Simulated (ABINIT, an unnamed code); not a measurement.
## CsH: vibrational entropy S against temperature, fitted and tested on a withheld row

The database entry behind the starting cell differs from later determinations by our own check (0.1 to 0.3 % short, probably kX units), so it need not match the best structure at ambient conditions.

System: CsH, 1 Cs and 1 H in the cell, space group Fm-3m. Cell as run: a = 4.310, b = 4.310, c = 4.310 Å, angles 60.0, 60.0, 60.0°, 2 atoms.

Method: DFT LDA, scalar-relativistic, plane waves, PseudoDojo norm-conserving pseudopotentials (ABINIT 10.8.3). Settings shared by all rows: cutoff 31 Ha, 6×6×6 k-mesh, nonlocal form spherical harmonics, fixed occupations, 2×2×2 q-mesh, DOS mesh 13×13×13. Electron-phonon coupling alone, on the mass shell and without the expansion of the lattice, changes the 1.75 eV Kohn-Sham gap of CsH (Fm-3m) by -130 meV at 0 K and by -60 meV at 300 K, in the last sum; the other sums gave +51, -71 and -121 meV at 0 K, so the value is not converged. These are harmonic frequencies at zero temperature: anharmonic shifts and linewidths and thermal expansion are left out. Spin-orbit coupling is left out, which can matter for the heavy elements here. The cutoff lies under the value recommended for these files.

Harmonic thermodynamic functions per atom, summed over the density of states scaled to three modes an atom; melting is ignored.

Computed values, one withheld:

```tsv
temperature (K)	vibrational entropy S (J/mol-atom/K)
0	0.00
50	10.95
100	19.02
200	28.62
300	35.82
400	41.70
500	?
600	50.76
700	54.36
800	57.54
900	60.36
1000	62.91
```

**Question.** Choose a law, fit it, and give the withheld vibrational entropy S (temperature = 500 K).

**Law.** At high temperature the harmonic entropy is S = 3R [ln(T/θ₀) + 1] + b/T², with kθ₀ the geometric mean of ħω, so S − 3R ln T is a straight line in 1/T² (3R = 24.943 J/(mol K), T in K). Only rows from 300 K up are used. In symbols, S − 3R ln T = c0 + c1 (10⁴/T²), with vibrational entropy S in J/mol-atom/K.

**Fit.** Least squares on 7 rows: the means are 0.0371096 for 10⁴/T² and -108.564 for S − 3R ln T; the sums about the means are Sxx = 0.00829651 and Sxy = 0.241973. So c1 = Sxy/Sxx = 29.1656 and c0 = -108.564 − c1 × 0.0371096 = -109.647.

```tsv
temperature (K)	10⁴/T²	S − 3R ln T	computed	fit	computed − fit
300	0.11111	-106.4517	35.82	35.865	-0.045
400	0.0625	-107.7475	41.70	41.623	0.077
600	0.027778	-108.8012	50.76	50.724	0.036
700	0.020408	-109.0462	54.36	54.354	0.006
800	0.015625	-109.1969	57.54	57.546	-0.006
900	0.012346	-109.3149	60.36	60.388	-0.028
1000	0.01	-109.3929	62.91	62.948	-0.038
```

The intercept is 3R (1 − ln θ₀), so θ₀ = exp(1 − c0/3R) = 220 K, or 153 cm⁻¹.

**Prediction.** At temperature = 500 K, 10⁴/T² = 0.04, the fit gives S − 3R ln T = -108.4804, so the law predicts 46.533 J/mol-atom/K. The computed value is 46.60 J/mol-atom/K, 0.067 above the prediction (0.1 % of it). The row lies between fitted rows, so this is an interpolation.

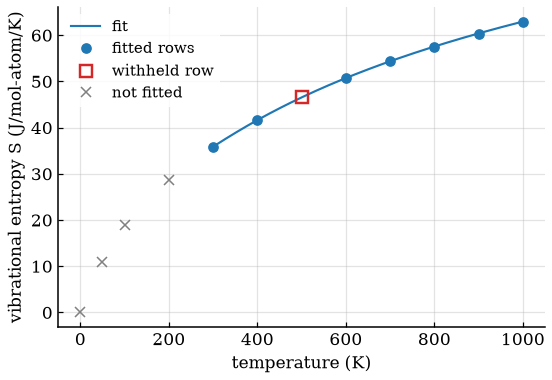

The rows, the fitted law and the withheld row.

Measured cost of this study's runs, whether or not they are used above (ABINIT, LDA, CsH, 2 atoms, k-mesh 6×6×6, cutoff 31 Ha), on shared hosts:

| run | q-mesh | hardware | wall time |
| --- | --- | --- | --- |
| single point | – | 2 MPI ranks of Arm Neoverse N1 | 15 s |
| phonons by linear response | 2×2×2 | 2 MPI ranks of Arm Neoverse N1 | 11 min |
| phonon density of states | 2×2×2 | 1 thread of Arm Neoverse N1 | 2.3 s |

Each time is that of one step. Some steps read the files of earlier runs, which need not all be listed here.

[Host names and launcher messages were left out of these logs when they were recorded.]

[Logs are printed without paths, hosts, clocks, repeated set-up lines and the standing remarks that a program may print on its own settings, such as how far it seeks lower states.]

[Hosts, paths, dates, database ids (printed as entryN), source tags and the programs' standing remarks are cut or masked in the printed files.]
